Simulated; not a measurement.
# Geometry relaxation of CrGa15P16 (charge +1) (part 1 of 3)

System: CrGa15P16 (defect cell, 32 atoms in the cell, total charge +1).
Method: DFT PBE, scalar-relativistic, plane waves, PAW, spin-polarised.

The structure derives from a Materials Project entry. It belongs to a series of runs on one base structure; here: Cr on a Ga site (a), charge +1, atoms relaxed at the host's cell, started again with a moment of 4 μB. Figures and captions count atoms from 1; the log counts them from 0 in places.

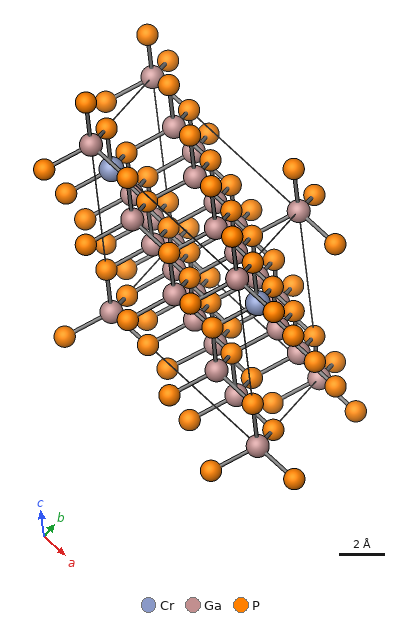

Figure 1. The structure as given in the input (ball-and-stick view of the cell of the calculation, seen slightly off an axis; bonded neighbours outside the cell are drawn too). An atom can appear more than once, as a periodic image.

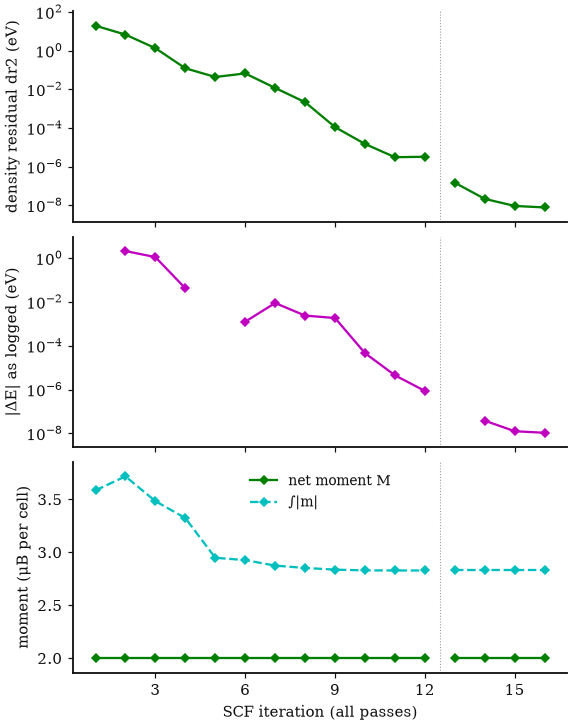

Figure 2. Convergence of the self-consistent field: density residual dr2, size of the energy change and magnetic moment against the SCF iteration. The dotted lines part the SCF passes of the relaxation: geometry steps, rejected trials and re-solves on a re-selected basis. The passes take 12 and 4 iterations. The net moment stays at 2.0 μB per cell.

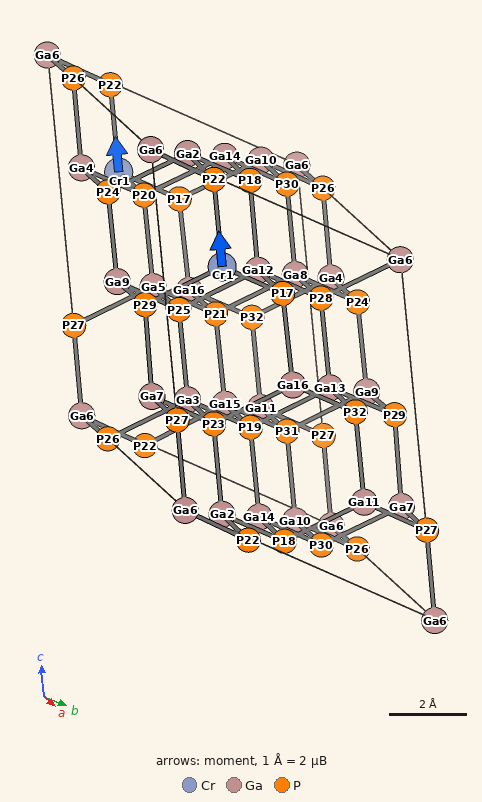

Figure 3. Magnetic moments of the sites as blue arrows (ball-and-stick view of the cell of the calculation, seen slightly off an axis; atoms are numbered from 1 in the order of the input); small moments hardly show. The run is collinear, so the axis drawn is arbitrary. Site moments: Cr1 (1.94 μB); P17, P20, P22, P29 (−0.05 μB). They are counted near the atoms and needn't add up to the moment of the cell.

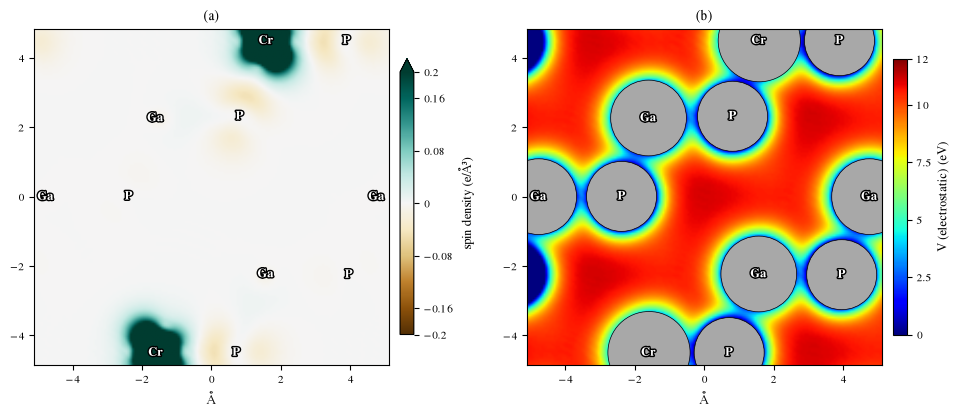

Figure 4. (a) magnetisation density (up minus down); (b) electrostatic potential (local pseudopotential plus Hartree) felt by an electron on the (011̄) plane of the calculation cell. Grey discs, where drawn, cover atomic cores. Atoms in the plane: Cr, Ga and P. The spin density sits on Cr: +1.9 μB in one cell of 32 atoms. The cell of the calculation (32 atoms) carries 2.0 μB net. Outside the cores the potential energy rises away from the atoms and is highest about 2.3 Å from the nearest atoms; outside the discs it spans about 11 eV, and its zero is arbitrary. The fields are those of the smooth PAW valence density.

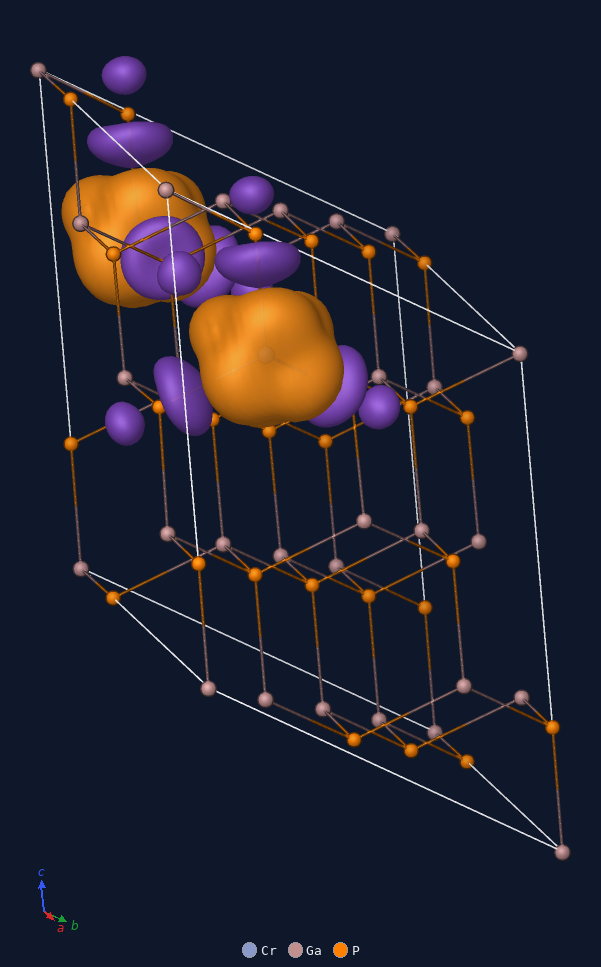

Figure 5. Isosurfaces of the spin density (up minus down) at +0.015 (orange) and −0.015 e/Å³ (purple), seen slightly off an axis. Sticks mark near contacts. The outline is the calculation cell. The spin density sits on Cr: +1.9 μB in one cell of 32 atoms. The cell of the calculation (32 atoms) carries 2.0 μB net.

The input that produced these results follows, with the program's output.

Input file
```yaml
crystal:
  lattice:
    - [-5.5051169764, 5.5051169764, -5.5051169764]
    - [5.5051169764, -5.5051169764, -5.5051169764]
    - [-5.5051169764, -5.5051169764, 5.5051169764]
  atoms:
    - { symbol: Cr, position: [0.0, 0.25, 0.75], spin: 4.0 }
    - { symbol: Ga, position: [0.7478717578, 0.25, 0.9978322723] }
    - { symbol: Ga, position: [0.5, 0.25, 0.25] }
    - { symbol: Ga, position: [0.2478322723, -0.0021282422, 0.75] }
    - { symbol: Ga, position: [0.2478322723, 0.25, 0.4978717578] }
    - { symbol: Ga, position: [1.0, 0.9978717578, 0.9978322723] }
    - { symbol: Ga, position: [0.7521677277, 0.0021677277, 0.2500394855] }
    - { symbol: Ga, position: [0.5, 0.75, 0.75] }
    - { symbol: Ga, position: [0.5000394855, 0.0021677277, 0.5021677277] }
    - { symbol: Ga, position: [0.2521282422, 0.7499605145, 1.0021282422] }
    - { symbol: Ga, position: [0.0, 0.75, 0.25] }
    - { symbol: Ga, position: [0.7478717578, 0.4978322723, 0.75] }
    - { symbol: Ga, position: [0.7521677277, 0.7500394855, 0.5021677277] }
    - { symbol: Ga, position: [0.4999605145, 0.5021282422, 1.0021282422] }
    - { symbol: Ga, position: [0.2521282422, 0.5021282422, 0.2499605145] }
    - { symbol: Ga, position: [0.0, 0.4978322723, 0.4978717578] }
    - { symbol: P, position: [0.0, 0.4923155236, 0.75] }
    - { symbol: P, position: [0.7489582958, 0.499832204, -0.000167796] }
    - { symbol: P, position: [0.5008739082, 0.5010417042, 0.2508739082] }
    - { symbol: P, position: [0.2423155236, 0.25, 0.75] }
    - { symbol: P, position: [0.249832204, 0.499832204, 0.4989582958] }
    - { symbol: P, position: [0.0, 0.25, -0.0076844764] }
    - { symbol: P, position: [0.750167796, 0.25, 0.2491260918] }
    - { symbol: P, position: [0.4991260918, 0.000167796, 0.75] }
    - { symbol: P, position: [0.4991260918, 0.25, 0.500167796] }
    - { symbol: P, position: [0.249832204, -0.0010417042, -0.000167796] }
    - { symbol: P, position: [0.0, 0.000167796, 0.2491260918] }
    - { symbol: P, position: [0.750167796, 0.7491260918, 0.75] }
    - { symbol: P, position: [0.7576844764, 0.0076844764, 0.5076844764] }
    - { symbol: P, position: [0.5008739082, 0.7508739082, 0.0010417042] }
    - { symbol: P, position: [0.2510417042, 0.7508739082, 0.2508739082] }
    - { symbol: P, position: [0.0, 0.7491260918, 0.500167796] }
  host:
    lattice:
      - [0.0, 2.7525584882, 2.7525584882]
      - [2.7525584882, 0.0, 2.7525584882]
      - [2.7525584882, 2.7525584882, 0.0]
    atoms:
      - { symbol: Ga, position: [0.0, 0.0, 0.0] }
      - { symbol: P, position: [0.25, 0.25, 0.25] }
total_charge: 1
basis:
  ecutwfc: 420
  xc_grid: 2
kpoints:
  mp_grid: { grid: [2, 2, 2], shift: [0.5, 0.5, 0.5] }
hamiltonian:
  xc: pbe
scf:
  occupations: { method: gaussian, width: 0.01 }
output:
  forces: true
  stress: false
  eigenvalues: true
  populations: true
  charged_corrections:
    defect_position: [0.0, 0.25, 0.75]
    epsilon: [[12.8535, 0.0, 0.0], [0.0, 12.8535, 0.0], [0.0, 0.0, 12.8535]]
  write_density: true
  write_potential: true
  elf: true
  volumetric_format: npy
magnetization:
  spin_polarized: true
relax:
  adjacent_minimum: "off"
  f_tol: 0.025
  max_steps: 45
```

Run as:
```bash
dft run input.yaml --threads 4 --pin off --max-ram 10240MiB --backend cpu --events-out ev --progress --plain --runs-dir out
```

Log
```
Engine: dft, x86_64-unknown-linux-gnu
Pseudopotentials: kind: paw
Pseudopotential: Cr, paw, valence charge 14, recommended cutoff 420 eV (normal), Cr.paw
Pseudopotential: Ga, paw, valence charge 13, recommended cutoff 420 eV (normal), Ga.paw
Pseudopotential: P, paw, valence charge 5, recommended cutoff 420 eV (normal), P.paw
Functional definition: PBE
  parameter kappa = 0.804
  parameter beta = 0.06672455060314922
  exchange = pbe_x(kappa = kappa, mu = beta*pi^2/3)
  correlation = pbe_c(beta = beta)
Crystal: 32 atoms, lattice volume = 667.359 Å³
Basis set: ecut = 420 eV, 13067 PW (Γ), exchange–correlation on 128×128×128 points (8 copies of the dense FFT grid, shifted against one another)
Bands: 178, of which v1, the nominal top of the filled ones, is band 144 counted from 1 (143 counted from 0)
Symmetry: 24 space group operations
Space group: I-43m (ITA 217), of the structure as read, at distance tolerance 8.7e-5 Å
Magnetic group: BNS 217.78 (UNI 1580), of the structure as read, at distance tolerance 8.7e-5 Å
k-points: 2 of 8 (time reversal used)
Non-local potential: Cr, projectors of the file, l = 0: 3, l = 1: 2, l = 2: 3, l = 3: 1
Non-local potential: Ga, projectors of the file, l = 0: 2, l = 1: 2, l = 2: 3, l = 3: 1
Non-local potential: P, projectors of the file, l = 0: 2, l = 1: 2, l = 2: 2
PAW form: soft (Blöchl's): semilocal exchange-correlation on the pseudo side does not see the compensation charge
PAW one-centre angular grid: Cr, 590 points (default); XC on 64 Gauss nodes
PAW one-centre angular grid: Ga, 590 points (default); XC on 64 Gauss nodes
PAW one-centre angular grid: P, 110 points (default); XC on 64 Gauss nodes
Initial density: superposition of atomic densities (chi_scale 0.1, normalization cell)
Starting moments: Σ|m| = 4 μB on 1 of 32 sites
Initial wavefunctions: pseudopotential atomic-orbital guess
Functional: x = pbe(κ = 0.804, μ = 0.2195149727645171), c = pbe(β = 0.06672455060314922)
SCF iter   1: F=—  HF=-72236.300810 eV  |F-HF|=—  |Δ(HF+E_count)|=         —  Δρ=3.32e-2 (↑3.32e-2 ↓2.43e-2)  dr2=1.95e1  dr2_m=9.06e-1  M=2.000 μB ∫|m|=3.585 μB  β_m=0.30  ethr=3.10e-3  ⟨swp⟩=7.8  Hψ=2844  notcnv=0  defer=9
Mixer restart at iter 1: flushing history
preconditioner: auto → Resta (q_TF=auto, 2.372 Å⁻¹)  ε∞=4.3  [insulator: Δε(μ)=0.867 eV  Ē_g=13.288 eV  σ=0.010 eV  W_gap=1.00  n_scr=140 (ndim 8)  ℏωp=24.1 eV  f_vac=0.000  D(μ)=0.00/eV (n_scr^D=0)  ε∞_Penn≈4.3]
spin=Collinear: Resta preconditioning applied to the charge; magnetization (m = ρ↑ − ρ↓) channel mixes plain (no charge-response kernel on spin).
SCF iter   2: F=—  HF=-72234.205376 eV  |F-HF|=—  |Δ(HF+E_count)|=    2.10e0  Δρ=1.78e-2 (↑1.78e-2 ↓1.77e-2)  dr2=6.74e0  dr2_m=2.20e-1  M=2.000 μB ∫|m|=3.717 μB  β_m=0.46  ethr=3.10e-3  ⟨swp⟩=3.5  Hψ=1444  notcnv=0  defer=110
SCF iter   3: F=—  HF=-72233.093513 eV  |F-HF|=—  |Δ(HF+E_count)|=    1.11e0  Δρ=9.77e-3 (↑9.77e-3 ↓7.29e-3)  dr2=1.34e0  dr2_m=1.24e-1  M=2.000 μB ∫|m|=3.483 μB  β_m=0.51  ethr=2.34e-3  ⟨swp⟩=2.5  Hψ=881  notcnv=0  defer=110
SCF iter   4: F=—  HF=-72233.051773 eV  |F-HF|=—  |Δ(HF+E_count)|=   4.17e-2  Δρ=3.18e-3 (↑2.26e-3 ↓3.18e-3)  dr2=1.22e-1  dr2_m=2.39e-2  M=2.000 μB ∫|m|=3.323 μB  β_m=0.76  ethr=4.65e-4  ⟨swp⟩=3.5  Hψ=977  notcnv=0  defer=110
SCF iter   5: F=—  HF=-72233.153478 eV  |F-HF|=—  |Δ(HF+E_count)|=         —  Δρ=3.63e-3 (↑3.63e-3 ↓1.59e-3)  dr2=4.32e-2  dr2_m=3.80e-2  M=2.000 μB ∫|m|=2.948 μB  β_m=0.76  ethr=4.24e-5  ⟨swp⟩=3.8  Hψ=1425  notcnv=0  defer=110
Mixer restart at iter 5: flushing history
SCF iter   6: F=—  HF=-72233.154732 eV  |F-HF|=—  |Δ(HF+E_count)|=   1.25e-3  Δρ=1.80e-3 (↑1.38e-3 ↓1.80e-3)  dr2=6.62e-2  dr2_m=7.30e-4  M=2.000 μB ∫|m|=2.926 μB  β_m=0.64  ethr=1.50e-5  ⟨swp⟩=4.5  Hψ=1455  notcnv=0  defer=114
SCF iter   7: F=—  HF=-72233.145823 eV  |F-HF|=—  |Δ(HF+E_count)|=   8.91e-3  Δρ=1.60e-3 (↑1.60e-3 ↓4.33e-4)  dr2=1.17e-2  dr2_m=5.86e-3  M=2.000 μB ∫|m|=2.874 μB  β_m=0.72  ethr=1.50e-5  ⟨swp⟩=4.2  Hψ=1422  notcnv=0  defer=114
SCF iter   8: F=—  HF=-72233.148195 eV  |F-HF|=—  |Δ(HF+E_count)|=   2.37e-3  Δρ=4.48e-4 (↑3.16e-4 ↓4.48e-4)  dr2=2.15e-3  dr2_m=2.93e-4  M=2.000 μB ∫|m|=2.852 μB  β_m=0.54  ethr=4.08e-6  ⟨swp⟩=3.5  Hψ=1379  notcnv=0  defer=114
SCF iter   9: F=—  HF=-72233.146353 eV  |F-HF|=—  |Δ(HF+E_count)|=   1.84e-3  Δρ=9.03e-5 (↑5.73e-5 ↓9.03e-5)  dr2=1.10e-4  dr2_m=1.28e-5  M=2.000 μB ∫|m|=2.836 μB  β_m=0.77  ethr=7.45e-7  ⟨swp⟩=2.2  Hψ=1295  notcnv=0  defer=114
SCF iter  10: F=—  HF=-72233.146399 eV  |F-HF|=—  |Δ(HF+E_count)|=   4.59e-5  Δρ=3.10e-5 (↑3.10e-5 ↓1.41e-5)  dr2=1.48e-5  dr2_m=8.07e-7  M=2.000 μB ∫|m|=2.829 μB  β_m=0.84  ethr=3.82e-8  ⟨swp⟩=2.5  Hψ=1277  notcnv=0  defer=114
SCF iter  11: F=—  HF=-72233.146403 eV  |F-HF|=—  |Δ(HF+E_count)|=   4.46e-6  Δρ=9.32e-6 (↑7.44e-6 ↓9.32e-6)  dr2=3.05e-6  dr2_m=1.10e-8  M=2.000 μB ∫|m|=2.828 μB  β_m=0.92  ethr=5.14e-9  ⟨swp⟩=2.5  Hψ=1288  notcnv=0  defer=114
SCF iter  12: F=-72233.146401 eV  HF=-72233.146404 eV  |F-HF|=3.13e-6  |Δ(HF+E_count)|=   8.64e-7  Δρ=9.38e-6 (↑9.38e-6 ↓7.66e-6)  dr2=3.22e-6  dr2_m=5.51e-9  M=2.000 μB ∫|m|=2.828 μB  ethr=1.06e-9  ⟨swp⟩=18.0  Hψ=6082  notcnv=0
SCF 1 converged in 12 iterations: F = -72233.146401 eV  dr2 = 3.22e-6
  greatest PAW one-centre occupation: 1.000 electrons in one spin orbital (limit 2), on the Cr atom at site 0 (counted from 0), in its partial waves of l = 0
relax step   1: F+E_penalty+E_count = -72233.14640117 eV  Δ(F+E_penalty+E_count) = +0.000e0 eV  max|allowed force component| = 1.005e-2 eV/Å  Δτ_max = 0.0000 Å  (12 SCF iters, dr2 threshold 1.56e-5 eV, accepted)
Initial density: handed on by an earlier stage of this run
Starting moments: Σ|m| = 4 μB on 1 of 32 sites; this step starts from the density that it was given
Initial wavefunctions: those handed on with the density
iter 1 solved again at ethr=5.08e-11 eV; its pass at ethr=3.10e-3 eV (dr2=1.46e-7 eV) is discarded
```

A run of the PBE relaxation behind this (32 atoms in its input) took 72 s on 4 threads of Arm Neoverse V1, with a peak memory of 2.4 GiB. The machine was shared with other jobs. The program was a development build.
